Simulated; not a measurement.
**One crystal, many levels of theory: Cu2SO4 (layers cut from the bulk crystal)**

Aim: the gap of Cu2SO4 (layers cut from the bulk crystal) at several levels of theory on one structure, with the time that each takes.

Main program and level: unnamed code; density functionals, hybrids and G0W0, plane waves, PAW.

In doubt: one-shot GW on d or f shells is unsure (step 5), so the values of those runs are not to be relied on.

### Step 1. The structure

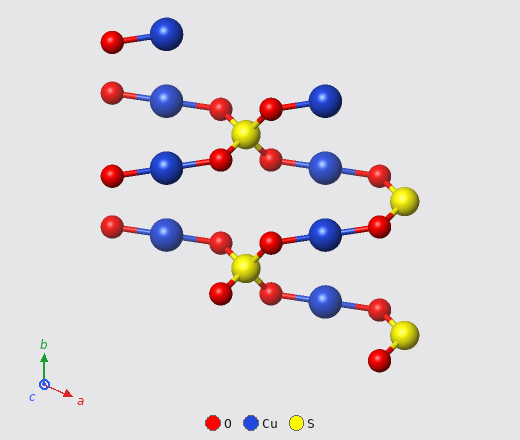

Start, viewed from above; oxygen red, copper blue, sulfur yellow. 2×2×1 cells are drawn.

The cell holds 7 atoms: 4 O, 2 Cu and 1 S. Cell: a = 5.799 Å, b = 4.504 Å, c = 26.800 Å, α = 90.0°, β = 90.0°, γ = 112.8°. It derives from Cu2SO4. Vacuum lies along c.

The structure was relaxed with PBE-D3(BJ). The runs that relaxed it are not among those shown. The default PAW set here is soft_2. Its files were made with PBE. The Coulomb interaction is cut off across the vacuum.

### Step 2. PBE on the 4×6×1 mesh

Levels along a band path, at the cheap level, show where the edges lie and whether the meshes to come will hold them.

This step: DFT, PBE, plane waves, PAW.

input.yaml reads:

```yaml
crystal:
  lattice:
    - [5.799407734, 0.0114263167, 0.0]
    - [-1.7570961877, 4.1469332413, 0.0]
    - [0.0, 0.0, 26.8]
  atoms:
    - { symbol: O, position: [0.7236074709, 0.551295545, 0.4664803265] }
    - { symbol: O, position: [0.0400105291, 0.330513455, 0.4664803265] }
    - { symbol: Cu, position: [0.381809, 0.4409045, 0.4728832445] }
    - { symbol: S, position: [0.881809, 0.4409045, 0.4999999081] }
    - { symbol: Cu, position: [0.381809, 0.9409045, 0.5271190773] }
    - { symbol: O, position: [0.0400086704, 0.7095060197, 0.5335196735] }
    - { symbol: O, position: [0.7236093296, 0.1723029803, 0.5335196735] }
  periodic: [true, true, false]
kpoints:
  mp_grid: { grid: [4, 6, 1] }
  band_path:
    path: [[0, 0, 0], [0.5, 0, 0], [0.5, 0.5, 0], [0, 0.5, 0], [0, 0, 0]]
    npoints: 10
hamiltonian:
  xc: pbe
scf:
  occupations: { method: fermi_dirac, width: 0.02 }
  n_extra_bands: 6
output:
  eigenvalues: true
  write_density: true
  write_potential: true
  elf: true
  volumetric_format: npy
```

Started as:

```bash
dft run input.yaml --threads 4 --pin off --max-ram 17510MiB --backend cpu --events-out ev --progress --plain --runs-dir out
```

Numbers of over 12 decimals in the logs are rounded to 6 here.

Output:

```text
Warning: 2 symmetry operations that the atoms keep within the bar at which the run's group was sought (crystal.symmetry.tolerance 1.0e-5, or twice it) were not taken beside the 2 unitary ones that the detection took (of a slab, those that keep its plane). If the more symmetric cell is meant, write the vectors of crystal.lattice to more decimals, or, with the positions in fractional coordinates, give it by lengths and [...]
scf.n_extra_bands = 6 over 34 filled bands (N_el = 68.0): the run solves 40 bands
Engine: dft, aarch64-unknown-linux-gnu
Pseudopotentials: kind: paw
Pseudopotential: O, paw, valence charge 6, recommended cutoff 420 eV (normal), O.paw
Pseudopotential: Cu, paw, valence charge 19, recommended cutoff 420 eV (normal), Cu.paw
Pseudopotential: S, paw, valence charge 6, recommended cutoff 420 eV (normal), S.paw
Functional definition: PBE
  parameter kappa = 0.804
  parameter beta = 0.066725
  exchange = pbe_x(kappa = kappa, mu = beta*pi^2/3)
  correlation = pbe_c(beta = beta)
Crystal: 7 atoms, lattice volume = 645.072 Å³
Basis set: ecut = 420 eV, 12667 PW (Γ)
Bands: 40, of which v1, the nominal top of the filled ones, is band 34 counted from 1 (33 counted from 0)
Symmetry: 2 space group operations
Space group: P2 (ITA 3), of the structure as read, at distance tolerance 8.6e-5 Å
k-points: 14 of 24
Non-local potential: O, projectors of the file, l = 0: 2, l = 1: 2, l = 2: 1
Non-local potential: Cu, projectors of the file, l = 0: 3, l = 1: 2, l = 2: 3, l = 3: 1
Non-local potential: S, projectors of the file, l = 0: 2, l = 1: 2, l = 2: 2
PAW form: soft (Blöchl's): semilocal exchange-correlation on the pseudo side does not see the compensation charge
PAW one-centre angular grid: O, 110 points (default); XC on 64 Gauss nodes
PAW one-centre angular grid: Cu, 590 points (default); XC on 64 Gauss nodes
PAW one-centre angular grid: S, 110 points (default); XC on 64 Gauss nodes
Initial density: superposition of atomic densities (neutral atoms: chi_scale 0, normalization atom), corrected by the library's trained network
Initial wavefunctions: pseudopotential atomic-orbital guess
Functional: x = pbe(κ = 0.804, μ = 0.219515), c = pbe(β = 0.066725)
SCF iter   1: F=—  HF=-16418.072162 eV  |F-HF|=—  |Δ(HF+E_count)|=         —  Δρ=3.89e-3  dr2=7.11e-2  ethr=1.77e-3  ⟨swp⟩=15.1  Hψ=3737  notcnv=0
preconditioner: auto → Resta (q_TF=auto, 1.875 Å⁻¹)  ε∞=1.9  [insulator: Δε(μ)=2.183 eV  Ē_g=11.411 eV  σ=0.020 eV  W_gap=1.00  n_scr=76 (ndim 8)  ℏωp=10.5 eV  f_vac=0.825  D(μ)=0.00/eV (n_scr^D=0)  ε∞_Penn≈1.9  vacuum switching on, ρ_ref=9.4e-3 e/Å³]
SCF iter   2: F=—  HF=-16418.091345 eV  |F-HF|=—  |Δ(HF+E_count)|=   1.92e-2  Δρ=5.22e-3  dr2=9.89e-2  ethr=1.05e-4  ⟨swp⟩=4.9  Hψ=1467  notcnv=0  defer=25
SCF iter   3: F=—  HF=-16418.069887 eV  |F-HF|=—  |Δ(HF+E_count)|=   2.15e-2  Δρ=7.05e-4  dr2=2.26e-3  ethr=1.05e-4  ⟨swp⟩=3.9  Hψ=1154  notcnv=0  defer=25
SCF iter   4: F=—  HF=-16418.072475 eV  |F-HF|=—  |Δ(HF+E_count)|=   2.59e-3  Δρ=1.52e-4  dr2=1.32e-4  ethr=3.32e-6  ⟨swp⟩=2.8  Hψ=1084  notcnv=0  defer=26
SCF iter   5: F=—  HF=-16418.072633 eV  |F-HF|=—  |Δ(HF+E_count)|=   1.58e-4  Δρ=1.03e-4  dr2=4.55e-5  ethr=1.94e-7  ⟨swp⟩=3.3  Hψ=1184  notcnv=0  defer=26
SCF iter   6: F=—  HF=-16418.072670 eV  |F-HF|=—  |Δ(HF+E_count)|=   3.68e-5  Δρ=1.66e-4  dr2=1.29e-4  ethr=6.69e-8  ⟨swp⟩=2.1  Hψ=999  notcnv=0  defer=26  recentre
SCF iter   7: F=—  HF=-16418.072653 eV  |F-HF|=—  |Δ(HF+E_count)|=   1.61e-5  Δρ=4.13e-5  dr2=7.63e-6  ethr=6.69e-8  ⟨swp⟩=3.2  Hψ=1100  notcnv=0  defer=26
SCF iter   8: F=—  HF=-16418.072654 eV  |F-HF|=—  |Δ(HF+E_count)|=   4.50e-7  Δρ=5.55e-6  dr2=1.51e-7  ethr=1.12e-8  ⟨swp⟩=2.5  Hψ=764  notcnv=0  defer=26
SCF iter   9: F=-16418.072654 eV  HF=-16418.072654 eV  |F-HF|=1.53e-8  |Δ(HF+E_count)|=   8.15e-8  Δρ=3.03e-6  dr2=3.90e-8  ethr=1.47e-10  ⟨swp⟩=19.6  Hψ=2245  notcnv=0
SCF 1 converged in 9 iterations: F = -16418.072654 eV  dr2 = 3.90e-8
[...]
NSCF: frozen V_eff on 41 k-points
WARN: The output density's exchange-correlation potential varies sharply where the density is thin. Do not read a vacuum level from v_tot or v_xc, or from such a field of the output density. On a cell that repeats whose density bears no net charge and no dipole along the vacuum's axis use v_es (v_loc + v_h of the components); under efield.dipole_correction with no amplitude use v_es + v_field, which holds any externa [...]
SCF converged after 9 iterations
Free energy (F): -16418.072654 eV
Harris-Foulkes:  -16418.072654 eV  (|F-HF|=1.53e-8)
Internal energy: -16418.072654 eV  (E = F + TS)
E sigma→0 (E₀):  -16418.072654 eV
Fermi energy:    -4.368652 eV
--- Per-component energies (eV) ---
  E_band       = -1981.195353
  E_kinetic    = 1419.488235
  E_local      = -112699.077041  (includes V_loc(G=0)·N_el)
  E_nonlocal   = 1017.415117
  E_hartree    = 55025.574508
  E_xc         = -566.193343
  E_vxc        = -688.400645  (∫ρ·V_xc dr)
  E_paw        = -4575.511381  (= ΣΔE_a)
  E_vpaw       = -1081.773042  (= ΣTr[D̂ρ^β])
  E_aug_tail   = 0.010263  (compensation charges beyond the density's cutoff)
  E_ewald      = 43960.220988
  E_smearing   = -0.000000  (= −TS)
  E_closure    = -0.000000  (closes the sum)
  Σ components = -16418.072654   (vs F -16418.072654, Δ=0.00e0)
--- Band table (eV; the first three rows and the last of 14) ---
  k-point 0: bands = [... 30 lower, -6.5223, -6.4369, -6.4250, -5.6996, -3.3196, -1.6413 (-1.6413°), -0.5350 (-0.5363°), -0.1447 (-0.1447°), ... 2 higher]
  k-point 1: bands = [... 30 lower, -6.5179, -6.4523, -6.2948, -5.6976, -3.1140, -1.4952 (-1.4952°), -0.8051 (-0.8050°), -0.4030 (-0.4035°), ... 2 higher]
  k-point 2: bands = [... 30 lower, -6.4556, -6.3573, -6.2021, -5.7684, -2.7016, -1.9025, -0.8967 (-0.8967°), -0.2966 (-0.2966°), ... 2 higher]
  k-point 13: bands = [... 30 lower, -6.4194, -6.2368, -6.0549, -6.0156, -2.6374, -2.0899, -0.6017, -0.3603, ... 2 higher]
  ° read free of the cell's end (the report's vacuum.weakly_bound_levels)
```

Elapsed: 25 s, on 4 threads of Arm Neoverse V1, shared host; peak memory 1.3 GiB; 95 s of CPU time.

Reading the cycles: dr2 is the Hartree energy of the density residual (eV), the measure of convergence; HF is the Harris–Foulkes estimate of the energy, which meets the free energy F at convergence.

Numbers from this step:

| Property | Result |
| --- | --- |
| filled bands | 34 |
| gap | 2.098 eV |
| valence top at | X |
| conduction bottom at | Γ |
| least direct gap | 2.380 eV |
| cell height | 26.80 Å |
| thickness between outer atoms | 1.797 Å |
| ionisation potential (top face) | 5.418 eV |
| electron affinity (top face) | 3.319 eV |

The gap is indirect, with the least direct gap 0.28 eV higher.

### Step 3. PBE+SOC on the 4×6×1 mesh

The many-body steps leave out spin-orbit coupling, so its effect is taken from a two-component run, with twice the bands.

This step: DFT, PBE with spin-orbit coupling, plane waves, PAW.

Edit input.yaml of step 2 so:

```diff
@@ -17,4 +17,4 @@
   band_path:
-    path: [[0, 0, 0], [0.5, 0, 0], [0.5, 0.5, 0], [0, 0.5, 0], [0, 0, 0]]
-    npoints: 10
+    path: [[0.0, 0.0, 0.0], [0.5, 0.0, 0.0], [0.5, 0.5, 0.0], [0.0, 0.5, 0.0]]
+    npoints: 1
 hamiltonian:
@@ -22,4 +22,7 @@
 scf:
-  occupations: { method: fermi_dirac, width: 0.02 }
-  n_extra_bands: 6
+  occupations: { method: fixed }
+  n_extra_bands: 12
+magnetization:
+  noncollinear: true
+  spin_orbit: true
 output:
```

Output:

```text
[...]
non-collinear run that drives no moment, with spin-orbit: no starting moment large enough to seed its density (crystal.atoms[].spin), no starting occupations that ask for one, no magnetisation constraint and no magnetic field, so the semilocal B_xc is pinned to zero
Crystal: 7 atoms, lattice volume = 645.072 Å³
Basis set: ecut = 420 eV, 12667 PW (Γ)
Bands: 80, of which v1, the nominal top of the filled ones, is band 68 counted from 1 (67 counted from 0)
Symmetry: 2 space group operations + 2 with time reversal
[...]
k-points: 14 of 24
Projection manifold: j_resolved (fully-relativistic pseudo-atomic orbitals)
[...]
site 5: m = (+0.0000, +0.0000, +0.0000) μB, |m| = 0.0000 μB  (R = 0.62 Å)
  site 6: m = (+0.0000, +0.0000, +0.0000) μB, |m| = 0.0000 μB  (R = 0.62 Å)
Free energy (F): -16418.816658 eV
[...]
Internal energy: -16418.816658 eV  (E = F + TS)
E sigma→0 (E₀):  -16418.816658 eV
Fermi energy:    -5.411228 eV
[...]
--- Band table (eV; the first three rows and the last of 14) ---
  k-point 0: bands = [... 64 lower, -6.3624, -6.3624, -5.6897, -5.6897, -3.3192, -3.3192, -1.6423 (-1.6423°), -1.6423 (-1.6423°), ... 8 higher]
  k-point 1: bands = [... 64 lower, -6.3083, -6.2561, -5.6960, -5.6784, -3.1141, -3.1137, -1.4975 (-1.4975°), -1.4952 (-1.4951°), ... 8 higher]
  k-point 2: bands = [... 64 lower, -6.2038, -6.1786, -5.7723, -5.7414, -2.7036, -2.7005, -1.9085, -1.9002, ... 8 higher]
  k-point 13: bands = [... 64 lower, -6.0428, -6.0428, -5.9956, -5.9956, -2.6385, -2.6385, -2.0912, -2.0912, ... 8 higher]
  ° read free of the cell's end (the report's vacuum.weakly_bound_levels)
  °? not known for the slab's own: over its row's bound_up_to_ev there, or no deeper under its free states than its continued_xc_part_ev in size
[key lines of the parts left out:]
SCF converged after 13 iterations
Magnetization: |M| = 0.0000 μB,  M = (+0.0000, +0.0000, +0.0000) μB
```

Run time: 2.2 min. Hardware: 4 threads; peak memory 3.9 GiB; 8.9 min of CPU time.

This step gave:

- gap: 2.092 eV
- valence top at: X
- conduction bottom at: Γ
- least direct gap: 2.370 eV
- cell height: 26.80 Å
- thickness between outer atoms: 1.797 Å
- ionisation potential (top face): 5.411 eV
- electron affinity (top face): 3.319 eV

The gap stands −0.01 eV against PBE.

### Step 4. HSE06 on the 2×4×1 mesh

The screened hybrid is the usual rung above semilocal functionals: a quarter of exact exchange, cut off beyond a few ångström.

This step: DFT, HSE06, plane waves, PAW.

Edit input.yaml of step 3 so:

```diff
@@ -15,3 +15,3 @@
 kpoints:
-  mp_grid: { grid: [4, 6, 1] }
+  mp_grid: { grid: [2, 4, 1] }
   band_path:
@@ -20,14 +20,7 @@
 hamiltonian:
-  xc: pbe
+  xc: hse06
 scf:
   occupations: { method: fixed }
-  n_extra_bands: 12
-magnetization:
-  noncollinear: true
-  spin_orbit: true
+  n_extra_bands: 6
 output:
   eigenvalues: true
-  write_density: true
-  write_potential: true
-  elf: true
-  volumetric_format: npy
```

Output:

```text
[...]
davidson cushion auto → on  (no smearing: the cushion is to keep the highest requested band from converging to the state above it; pin scf.eigensolver.cushion to override)
Crystal: 7 atoms, lattice volume = 645.072 Å³
Basis set: ecut = 420 eV, 12667 PW (Γ)
Bands: 40, of which v1, the nominal top of the filled ones, is band 34 counted from 1 (33 counted from 0)
[... 1 set-up line as in the run before ...]
[...]
k-points: 6 of 8
[...]
k-point 0: bands = [... 30 lower, -8.1270, -7.9516, -7.9478, -6.6671, -2.6218, -1.1615, -0.2412, 0.2382, ... 2 higher]
  k-point 1: bands = [... 30 lower, -8.0637, -7.9423, -7.7456, -6.7006, -2.1890, -1.0528, -0.3451, 0.1344, ... 2 higher]
  k-point 2: bands = [... 30 lower, -8.0086, -7.7223, -7.2184, -7.1687, -1.9531, -1.4391, 0.1400, 0.3246, ... 2 higher]
  k-point 5: bands = [... 30 lower, -8.0098, -7.7217, -7.2184, -7.1690, -1.9529, -1.4392, 0.1396, 0.3245, ... 2 higher]
  the weakly bound empty levels are not read free of the cell's end (exact_exchange)
[key lines of the parts left out:]
Free energy (F): -16416.236826 eV
Fermi energy:    -6.312907 eV
```

Run time: 3.9 min. Hardware: 4 threads; peak memory 8.8 GiB.

This step gave:

| Item | Value |
| --- | --- |
| gap | 3.691 eV |
| valence top at | X |
| conduction bottom at | Γ |
| least direct gap | 4.045 eV |
| ionisation potential (top face) | 6.313 eV |
| electron affinity (top face) | 2.622 eV |

The gap stands +1.59 eV against PBE.

### Step 5. G0W0@PBE, 2×4×1 mesh, 442 empty bands, screening to 45 eV

Now the one-shot GW correction: screening in the RPA, then the self-energy of the levels asked for.

This step: G0W0 on PBE, plane waves, PAW.

Edit input.yaml of step 4 so:

```diff
@@ -16,11 +16,12 @@
   mp_grid: { grid: [2, 4, 1] }
-  band_path:
-    path: [[0.0, 0.0, 0.0], [0.5, 0.0, 0.0], [0.5, 0.5, 0.0], [0.0, 0.5, 0.0]]
-    npoints: 1
 hamiltonian:
-  xc: hse06
+  xc: pbe
 scf:
   occupations: { method: fixed }
-  n_extra_bands: 6
-output:
-  eigenvalues: true
+  convergence: { dr2_threshold: 1.0e-10 }
+gw:
+  n_empty_bands: 442
+  ecut_chi: 45.0
+  qp_bands: [v2, c2]
+  qp_kpoints: band_edges
+  screening: { model: contour_deformation }
```

Output:

```text
[...]
Crystal: 7 atoms, lattice volume = 645.072 Å³
Basis set: ecut = 420 eV, 12667 PW (Γ)
Bands: 41, of which v1, the nominal top of the filled ones, is band 34 counted from 1 (33 counted from 0)
[... 1 set-up line as in the run before ...]
[...]
k-points: 6 of 8
[...]
4    36     -1.6189    -5.4422    -2.6672    -9.2059  0.8200    -0.4923    -0.5224  root
     5    33     -6.0577   -41.0067     6.1543   -33.2236  0.6952    -7.8379    -7.6866  root ?
     5    34     -6.0182   -41.2974     6.1995   -33.4420  0.6973    -7.8199    -7.6741  root ?
     5    35     -2.6389   -12.4471    -2.8647   -16.7144  0.7901    -1.1803    -1.2364  root
     5    36     -2.0908   -12.4228    -2.7784   -16.5903  0.7824    -0.6404    -0.7017  root
[key lines of the parts left out:]
SCF converged after 13 iterations
Free energy (F): -16418.075986 eV
Fermi energy:    -5.420818 eV
```

Run time: 2.9 min. Hardware: 4 threads; peak memory 6.5 GiB; 11 min of CPU time.

This step gave:

```yaml
bands_summed: 476
plane_waves_in_the_screening_matrix: 447
g0w0_gap_on_the_mesh: 4.964 eV
k_of_the_valence_top: -0.5, 0, 0
k_of_the_conduction_bottom: 0, 0, 0
starting_gap_on_the_mesh: 2.099 eV
least_direct_g0w0_gap_on_the_computed_points: 5.316 eV
```

The gap on the mesh goes from 2.10 eV to 4.96 eV, a correction of +2.86 eV. Between the two edge states, bare exchange in place of the xc potential would open the gap by 10.17 eV, and correlation takes back 7.30 eV.

### Step 6. Gap and cost by level

Times are wall times on 4 threads of Arm Neoverse V1, shared host, good to a factor of about two. G0W0 rows are gaps on the mesh, lowered by the amount that the mesh misses the start's edges, a rough step that assumes the same correction there, and left as they are where G0W0 moved an edge. Each GW time includes its own self-consistent start, and the row with a band path holds that path's cost.

```
   level   mesh  empty bands, cutoff  gap (eV)  least direct gap (eV)     time
     PBE  4×6×1                    -      2.10                   2.38     25 s
 PBE+SOC  4×6×1                    -      2.09                   2.37  2.2 min
   HSE06  2×4×1                    -      3.69                   4.05  3.9 min
G0W0@PBE  2×4×1           442, 45 eV      4.96                      -  2.9 min
```

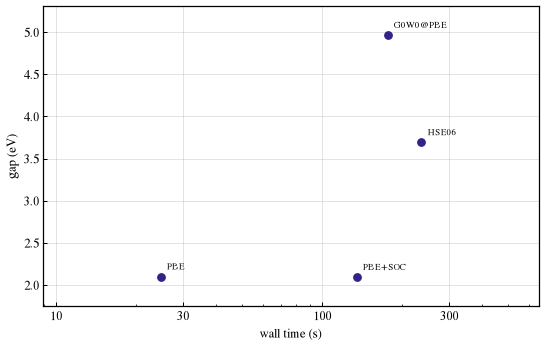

Gap against wall time for each level.

### Step 7. Results

```
PBE              : 2.10 eV
PBE+SOC          : 2.09 eV
HSE06            : 3.69 eV
G0W0@PBE         : 4.96 eV (476 bands)
how G0W0 is read : gap on the mesh, lowered by the amount that the mesh misses the start's edges, a rough step that assumes the same correction there
known limits     : not at the basis limit; coarse mesh for a sheet; d shell near the gap, gap tends to lie low
```

**Reading.** No functional comes within 0.25 eV of G0W0@PBE. Of the functionals, HSE06 lies nearest G0W0@PBE (−1.27 eV). Spin-orbit coupling changes the PBE gap by −0.006 eV; only rows marked SOC hold it. Bands and cutoff are finite, so the gap is not at the basis limit. The miss can reach some tenths of an eV and take either sign; the mesh is an error of its own. Mesh or cutoff lie under what a gap needs, so these runs test behaviour and cost; their gaps are not to be quoted. The mesh in the plane is coarse for a sheet; gap and any exciton binding can still move on denser ones. A d shell, filled or nearly so, lies near the gap. One-shot GW converges very slowly in bands there, not always from below, and on a semilocal start the gap tends to come out low; starts rich in exact exchange can overshoot instead.

[Paths, hosts, dates, memory and timing lines, banners, echoed tables and standing remarks are left out of the program output.]

[Logs are printed without paths, hosts, clocks, repeated set-up lines and the standing remarks that a program may print on its own settings, such as how far it seeks lower states.]

[Runs of the session that timed out or met a known fault of the program may be left out.]

[Cells called generated may have been cut or substituted from an entry of the Crystallography Open Database or the Materials Project.]

[Hosts, paths, dates, database ids (printed as entryN), source tags and the programs' standing remarks are cut or masked in the printed files.]
